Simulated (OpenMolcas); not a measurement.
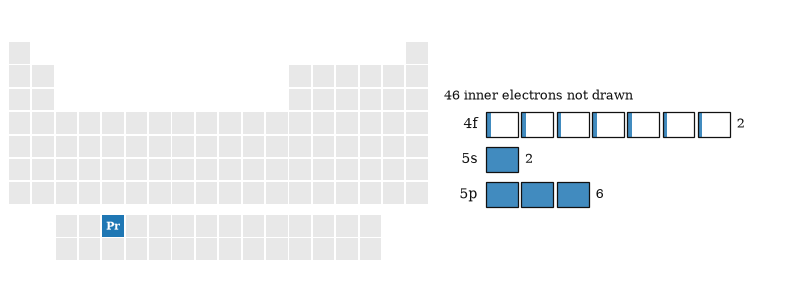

*Left, the place of praseodymium in the periodic table; right, the outer shells of the leading configuration of the lowest level: a box for each of the 2l + 1 orbitals, shaded by the share of the shell that is filled, with the electron count at the right.*

**Run report: Pr³⁺, multiconfigurational calculation**

Pr³⁺, among 7 point charges of −0.75 e at 2.4 Å, pentagonal bipyramid (D5h), axial distortion 1.11, whose field is part of the energies. Computed at this level: state-averaged CASSCF, active space 2 electrons in the shell 4f, basis ANO-RCC-VDZP, DKH2 scalar Hamiltonian, spin-orbit coupling by RASSI with atomic mean-field integrals (OpenMolcas).

**Output (extracts)**
```
--- SEWARD ---
Basis set label: PR.ANO-RCC...7S6P4D2F1G.

      Electronic valence basis set:
      ------------------
      Associated Effective Charge  59.000000 au
      Associated Actual Charge     59.000000 au
      Nuclear Model: Point charge

      Shell  nPrim  nBasis  Cartesian Spherical Contaminant
         s      25       7        X
         p      22       6        X
         d      15       4                 X
         f      11       2                 X
         g       4       1                 X
                  Relativistic Douglas-Kroll-Hess integrals:
                    - DKH order of Hamiltonian: 2
                    - DKH order of Properties : 0
                  Atomic mean-field integrals
--- RASSCF ---
Wave function specifications:
      -----------------------------

      Number of closed shell electrons          54
      Number of electrons in active shells       2
      Max number of holes in RAS1 space          0
      Max nr of electrons in RAS3 space          0
      Number of inactive orbitals               27
      Number of active orbitals                  7
      Number of secondary orbitals              34
      Spin quantum number                      1.0
      State symmetry                             1
Orbital specifications:
      -----------------------

      Symmetry species                           1
                                                 a
      Frozen orbitals                            0
      Inactive orbitals                         27
      Active orbitals                            7
      RAS1 orbitals                              0
      RAS2 orbitals                              7
      RAS3 orbitals                              0
      Secondary orbitals                        34
      Deleted orbitals                           0
      Number of basis functions                 68
      Number of CSFs                            21
      Number of root(s) required                21
      Iter CI   SX   CI       RASSCF       Energy    max ROT     max BLB   max BLB  Level Ln srch  Step   QN
          iter iter root      energy       change     param      element    value   shift minimum  type update
 Nr of preliminary CI iterations:   1
      Total energies have been shifted. Add                -9000.00 au
        1   1    6    0  -231.77639288    0.00E+00  -7.47E-02   25  40 1 -1.83E-01*  0.43   0.00    SX    NO
        2   1    6    0  -231.82922269   -5.28E-02* -2.30E-02   22  51 1  5.06E-02*  0.59   0.00    SX    NO
        3   1    6    0  -231.83291730   -3.69E-03*  3.74E-03   25  37 1  1.48E-02*  0.55   0.00    SX    NO
        4   1    6    0  -231.83322091   -3.04E-04* -1.64E-03   25  37 1  4.38E-03*  0.56   0.00    SX    NO
        5   1    5    0  -231.83325526   -3.44E-05*  8.35E-04   25  37 1  2.08E-03*  0.56   1.28    QN   YES
        6   1    4    0  -231.83326092   -5.66E-06* -6.79E-05   25  32 1 -1.92E-04*  0.56   1.05    QN   YES
        7   1    4    0  -231.83326099   -6.80E-08* -5.33E-05   25  32 1 -9.43E-05   0.56   1.51    QN   YES
        8   1    4    0  -231.83326100   -1.66E-08* -1.05E-05   25  37 1 -1.90E-05   0.56   1.14    QN   YES
        9   1    3    0  -231.83326100   -1.03E-09   3.22E-06   25  37 1 -6.07E-06   0.56   1.35    QN   YES
      Convergence after  9 iterations
       10   1    3    0  -231.83326100   -1.40E-10   3.22E-06   27  31 1  1.62E-06   0.56   1.35    QN   YES
      Natural orbitals and occupation numbers for root  1
      sym 1:   0.018067   0.363958   0.617974   0.000000   0.018067   0.363958   0.617974
      Natural orbitals and occupation numbers for root  2
      sym 1:  -0.000000   0.606836   0.606836   0.020858   0.020858   0.372306   0.372306
      Natural orbitals and occupation numbers for root  3
      sym 1:   0.020858   0.020858   0.606836   0.606836   0.372306   0.372306  -0.000000
::    RASSCF root number  1 Total energy:  -9231.86209754
::    RASSCF root number  2 Total energy:  -9231.86187038
::    RASSCF root number  3 Total energy:  -9231.86187038
::    RASSCF root number  4 Total energy:  -9231.86123047
::    RASSCF root number  5 Total energy:  -9231.86123047
::    RASSCF root number  6 Total energy:  -9231.86029442
::    RASSCF root number  7 Total energy:  -9231.86029442
::    RASSCF root number  8 Total energy:  -9231.85934778
::    RASSCF root number  9 Total energy:  -9231.85934778
::    RASSCF root number 10 Total energy:  -9231.85918966
::    RASSCF root number 11 Total energy:  -9231.85918955
::    RASSCF root number 12 Total energy:  -9231.83373453
::    RASSCF root number 13 Total energy:  -9231.83373453
::    RASSCF root number 14 Total energy:  -9231.83330254
::    RASSCF root number 15 Total energy:  -9231.83307075
::    RASSCF root number 16 Total energy:  -9231.83307075
::    RASSCF root number 17 Total energy:  -9231.83283049
::    RASSCF root number 18 Total energy:  -9231.83283049
::    RASSCF root number 19 Total energy:  -9231.73448832
::    RASSCF root number 20 Total energy:  -9231.73448832
::    RASSCF root number 21 Total energy:  -9231.73096751
--- RASSCF ---
Wave function specifications:
      -----------------------------

      Number of closed shell electrons          54
      Number of electrons in active shells       2
      Max number of holes in RAS1 space          0
      Max nr of electrons in RAS3 space          0
      Number of inactive orbitals               27
      Number of active orbitals                  7
      Number of secondary orbitals              34
      Spin quantum number                      0.0
      State symmetry                             1
Orbital specifications:
      -----------------------

      Symmetry species                           1
                                                 a
      Frozen orbitals                            0
      Inactive orbitals                         27
      Active orbitals                            7
      RAS1 orbitals                              0
      RAS2 orbitals                              7
      RAS3 orbitals                              0
      Secondary orbitals                        34
      Deleted orbitals                           0
      Number of basis functions                 68
      Number of CSFs                            28
      Number of root(s) required                28
      Iter CI   SX   CI       RASSCF       Energy    max ROT     max BLB   max BLB  Level Ln srch  Step   QN
          iter iter root      energy       change     param      element    value   shift minimum  type update
 Nr of preliminary CI iterations:   1
        1   1    0    0 -9231.76919260    0.00E+00   0.00E+00   28  53 1 -5.03E-03*  0.00   0.00    SX    NO
      Natural orbitals and occupation numbers for root  1
      sym 1:   0.103242   0.638722   0.014281   0.487509   0.103242   0.638722   0.014281
      Natural orbitals and occupation numbers for root  2
      sym 1:   0.070009   0.070009   0.531803   0.531803  -0.000000   0.398188   0.398188
      Natural orbitals and occupation numbers for root  3
      sym 1:   0.000000   0.531803   0.398188   0.070009   0.531803   0.398188   0.070009
::    RASSCF root number  1 Total energy:  -9231.83043381
::    RASSCF root number  2 Total energy:  -9231.83012119
::    RASSCF root number  3 Total energy:  -9231.83012119
::    RASSCF root number  4 Total energy:  -9231.82942305
::    RASSCF root number  5 Total energy:  -9231.82942305
::    RASSCF root number  6 Total energy:  -9231.82915878
::    RASSCF root number  7 Total energy:  -9231.82915878
::    RASSCF root number  8 Total energy:  -9231.82889391
::    RASSCF root number  9 Total energy:  -9231.82889391
::    RASSCF root number 10 Total energy:  -9231.76516938
::    RASSCF root number 11 Total energy:  -9231.76516938
::    RASSCF root number 12 Total energy:  -9231.76450793
::    RASSCF root number 13 Total energy:  -9231.76450793
::    RASSCF root number 14 Total energy:  -9231.76281311
::    RASSCF root number 15 Total energy:  -9231.74586233
::    RASSCF root number 16 Total energy:  -9231.74583430
::    RASSCF root number 17 Total energy:  -9231.74583430
::    RASSCF root number 18 Total energy:  -9231.74569624
::    RASSCF root number 19 Total energy:  -9231.74569624
::    RASSCF root number 20 Total energy:  -9231.74529926
::    RASSCF root number 21 Total energy:  -9231.74529926
::    RASSCF root number 22 Total energy:  -9231.74439859
::    RASSCF root number 23 Total energy:  -9231.74439859
::    RASSCF root number 24 Total energy:  -9231.74266406
::    RASSCF root number 25 Total energy:  -9231.74266246
::    RASSCF root number 26 Total energy:  -9231.73950898
::    RASSCF root number 27 Total energy:  -9231.73950898
::    RASSCF root number 28 Total energy:  -9231.57693376
--- RASSI ---
SPIN-FREE ENERGIES:
  (Shifted by EMIN (a.u.) =      -9231.8620975401)

 SF State       Relative EMIN(au)   Rel lowest level(eV)    D:o, cm**(-1)      L_eff

     1             0.0000000000        0.0000000000              0.0000         5.0
     2             0.0002271589        0.0061813089             49.8556         5.0
     3             0.0002271595        0.0061813238             49.8557         5.0
     4             0.0008670692        0.0235941538            190.2997         5.0
     5             0.0008670692        0.0235941538            190.2997         5.0
     6             0.0018031166        0.0490653023            395.7384         5.0
     7             0.0018031166        0.0490653023            395.7384         5.0
     8             0.0027497611        0.0748248115            603.5028         5.0
     9             0.0027497611        0.0748248115            603.5028         5.0
    10             0.0029078820        0.0791274990            638.2063         5.0
    11             0.0029079915        0.0791304791            638.2304         5.0
    12             0.0283630069        0.7717967371           6224.9605         3.0
    13             0.0283630069        0.7717967371           6224.9605         3.0
    14             0.0287950043        0.7835519853           6319.7730         3.0
    15             0.0290267921        0.7898592509           6370.6445         3.0
    16             0.0290267921        0.7898592509           6370.6445         3.0
    17             0.0292670481        0.7963969509           6423.3746         3.0
    18             0.0292670481        0.7963969509           6423.3746         3.0
    22             0.0316637327        0.8616140610           6949.3861         4.0
    23             0.0319763476        0.8701207446           7017.9971         4.0
    24             0.0319763476        0.8701207446           7017.9971         4.0
    25             0.0326744873        0.8891180939           7171.2211         4.0
    26             0.0326744873        0.8891180939           7171.2211         4.0
    27             0.0329387586        0.8963092825           7229.2219         4.0
    28             0.0329387586        0.8963092825           7229.2219         4.0
    29             0.0332036291        0.9035167764           7287.3543         4.0
    30             0.0332036291        0.9035167764           7287.3543         4.0
    31             0.0969281602        2.6375496040          21273.2722         2.0
    32             0.0969281602        2.6375496040          21273.2722         2.0
    33             0.0975896116        2.6555486161          21418.4440         2.0
    34             0.0975896122        2.6555486301          21418.4442         2.0
    35             0.0992844343        2.7016670888          21790.4146         2.0
    36             0.1162352149        3.1629213291          25510.6810         6.0
    37             0.1162632432        3.1636840182          25516.8325         6.0
    38             0.1162632442        3.1636840452          25516.8327         6.0
    39             0.1164013034        3.1674408257          25547.1331         6.0
    40             0.1164013034        3.1674408257          25547.1331         6.0
    41             0.1167982784        3.1782430677          25634.2591         6.0
    42             0.1167982784        3.1782430677          25634.2591         6.0
    43             0.1176989529        3.2027516687          25831.9343         6.0
Eigenvalues of complex Hamiltonian:
   -----------------------------------
  (Shifted by EMIN (a.u.) =      -9231.8620975401)

 SO State       Relative EMIN(au)   Rel lowest level(eV)    D:o, cm**(-1)     J-value

     1            -0.0120849422        0.0000000000              0.0000         4.0
     2            -0.0117902147        0.0080199440             64.6852         3.9
     3            -0.0117902142        0.0080199579             64.6853         3.9
     4            -0.0109775729        0.0301330530            243.0395         3.5
     5            -0.0109775729        0.0301330532            243.0395         3.5
     6            -0.0099109627        0.0591569976            477.1334         2.9
     7            -0.0099109626        0.0591569982            477.1334         2.9
     8            -0.0094235618        0.0724198505            584.1055         1.6
     9            -0.0094235618        0.0724198505            584.1055         1.6
    10            -0.0016278019        0.2845532855           2295.0770         5.0
    11            -0.0014418589        0.2896130497           2335.8868         4.9
    12            -0.0014418584        0.2896130636           2335.8869         4.9
    13            -0.0009104540        0.3040733146           2452.5167         4.6
    14            -0.0009104540        0.3040733151           2452.5167         4.6
    15            -0.0001482234        0.3248146663           2619.8070         4.1
    16            -0.0001482234        0.3248146675           2619.8070         4.1
    17             0.0006205029        0.3457327739           2788.5229         3.3
    18             0.0006205029        0.3457327739           2788.5229         3.3
    19             0.0010336922        0.3569762291           2879.2075         1.8
    20             0.0010337832        0.3569787038           2879.2274         1.8
    21             0.0091798270        0.5786438472           4667.0774         6.0
    22             0.0093327988        0.5828064235           4700.6508         5.9
    23             0.0093327993        0.5828064378           4700.6509         5.9
    24             0.0097716476        0.5947481065           4796.9670         5.7
    25             0.0097716476        0.5947481063           4796.9670         5.7
    26             0.0104357420        0.6128190361           4942.7189         5.3
    27             0.0104357420        0.6128190356           4942.7189         5.3
    28             0.0112111744        0.6339196262           5112.9066         4.6
    29             0.0112111744        0.6339196262           5112.9066         4.6
    30             0.0118888685        0.6523606219           5261.6433         3.7
    31             0.0118888899        0.6523612043           5261.6480         3.7
    32             0.0120258295        0.6560875213           5291.7027         2.0
    33             0.0120258295        0.6560875213           5291.7027         2.0
    34             0.0200674280        0.8749105656           7056.6296         1.0
    35             0.0200674280        0.8749105655           7056.6296         1.0
    36             0.0204334759        0.8848712348           7136.9678         2.0
    37             0.0205813067        0.8888939168           7169.4129         1.8
    38             0.0205813068        0.8888939186           7169.4130         1.8
    39             0.0265359169        1.0509271144           8476.2988         4.0
    40             0.0265629259        1.0516620668           8482.2266         1.6
    41             0.0265629259        1.0516620667           8482.2266         1.6
Weights of the five most important spin-orbit-free states for each spin-orbit state.

 SO State  Total energy (au)           Spin-free states, spin, and weights
 -------------------------------------------------------------------------------------------------------
    1        -0.012085       1 1.0  0.4465    2 1.0  0.2642    3 1.0  0.2642   22 0.0  0.0247   14 1.0  0.0004
    2        -0.011790       2 1.0  0.4346    1 1.0  0.1953    5 1.0  0.1724    4 1.0  0.1724   23 0.0  0.0246
    3        -0.011790       3 1.0  0.4346    1 1.0  0.1953    4 1.0  0.1724    5 1.0  0.1724   24 0.0  0.0246
    4        -0.010978       4 1.0  0.3832    6 1.0  0.2238    7 1.0  0.2238    3 1.0  0.0661    2 1.0  0.0661
    5        -0.010978       5 1.0  0.3832    7 1.0  0.2238    6 1.0  0.2238    3 1.0  0.0661    2 1.0  0.0661
    6        -0.009911       6 1.0  0.3125    9 1.0  0.2944    8 1.0  0.2944    5 1.0  0.0363    4 1.0  0.0363
    7        -0.009911       7 1.0  0.3125    8 1.0  0.2944    9 1.0  0.2944    4 1.0  0.0363    5 1.0  0.0363
    8        -0.009424      10 1.0  0.3934   11 1.0  0.3934    8 1.0  0.0980    9 1.0  0.0663   28 0.0  0.0154
    9        -0.009424      10 1.0  0.3934   11 1.0  0.3934    9 1.0  0.0980    8 1.0  0.0663   27 0.0  0.0154
   10        -0.001628       2 1.0  0.5000    3 1.0  0.5000   16 1.0  0.0000   15 1.0  0.0000   19 1.0  0.0000
   11        -0.001442       1 1.0  0.4998    5 1.0  0.2397    4 1.0  0.2397    3 1.0  0.0208   24 0.0  0.0000
   12        -0.001442       1 1.0  0.4998    4 1.0  0.2397    5 1.0  0.2397    2 1.0  0.0208   23 0.0  0.0000
```

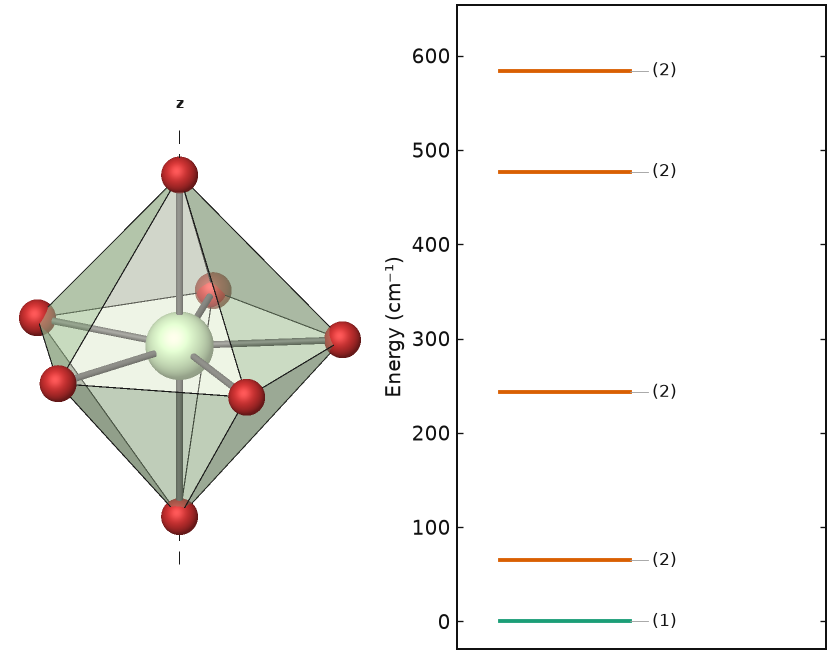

*Pr³⁺ (4f²) among 7 point charges of −0.75 e at 2.4 Å, arranged as: pentagonal bipyramid (D5h), axial distortion 1.11, with its levels. Labels give the representation in O, Td, D4 or D3 as the site allows (double group for half-integer spin) where it could be assigned and, in brackets, the degeneracy; spin-free states, where drawn, share the zero of the spin-orbit levels.*

The ground level is non-degenerate, 98 % from states of spin multiplicity 3 (of the 28 states of multiplicity 1, 27 enter the spin-orbit step), effective J = 4.00, with |mJ| = 0 the largest share (100 %). The next level lies at 65 cm⁻¹. The lowest J multiplet spreads over 584 cm⁻¹.

**Input**
```
&GATEWAY
Coord
1

Pr 0.0 0.0 0.0
Basis=ANO-RCC-VDZP
Group=NoSym
NoMove
AngMom=0.0 0.0 0.0
AMFI
XField
7 Angstrom 0
2.400000 0.000000 0.000000 -0.750000
0.741641 2.282536 0.000000 -0.750000
-1.941641 1.410685 0.000000 -0.750000
-1.941641 -1.410685 0.000000 -0.750000
0.741641 -2.282536 0.000000 -0.750000
0.000000 0.000000 2.664000 -0.750000
0.000000 0.000000 -2.664000 -0.750000
&SEWARD
&RASSCF
FileOrb=start.orb
Symmetry=1
Spin=3
nActEl=2 0 0
Inactive=27
Ras2=7
CIRoot=21 21 1
SDav=21
CIMx=300
Iter=120 100
PrWF=0.3
OrbListing=Nothing
MaxOrb=0
>>> COPY $Project.JobIph JOB001
&RASSCF
FileOrb=start.orb
Symmetry=1
Spin=1
nActEl=2 0 0
Inactive=27
Ras2=7
CIRoot=28 28 1
SDav=28
CIMx=300
Iter=120 100
PrWF=0.3
OrbListing=Nothing
MaxOrb=0
CIOnly
>>> COPY $Project.JobIph JOB002
&RASSI
NrOfJobIphs=2 21 27
1 2 3 4 5 6 7 8 9 10 11 12 13 14 15 16 17 18 19 20 21
1 2 3 4 5 6 7 8 9 10 11 12 13 14 15 16 17 18 19 20 21 22 23 24 25 26 27
IphNames
JOB001
JOB002
EJob
SpinOrbit
DIPRint=1.0
SOCoupling=1000.0
Subsets=2
Property=9
'ANGMOM' 1 'ANGMOM' 2 'ANGMOM' 3 'MLTPL  1' 1 'MLTPL  1' 2 'MLTPL  1' 3
'AMFI' 1 'AMFI' 2 'AMFI' 3
SOProperty=3
'ANGMOM' 1 'ANGMOM' 2 'ANGMOM' 3
```

The file start.orb holds starting orbitals from an earlier step. A driver script formed the levels outside the program, from RASSI's spin-orbit matrix and the active-space energies, averaged over the components of each term or state.

**Summary**

```
                                 quantity                      value
                                  outcome                  converged
      energy of the lowest spin-free term        −9231.86210 hartree
    energy of the lowest spin-orbit level        −9231.87418 hartree
largest spread among components of a term                   0.4 cm⁻¹
                                 hardware  1 CPU thread, shared host
                                wall time                       13 s
```

**Remarks**

Without dynamic correlation the splittings between terms come out too large, often by 20 to 50 %. Limits: point charges have no covalency.
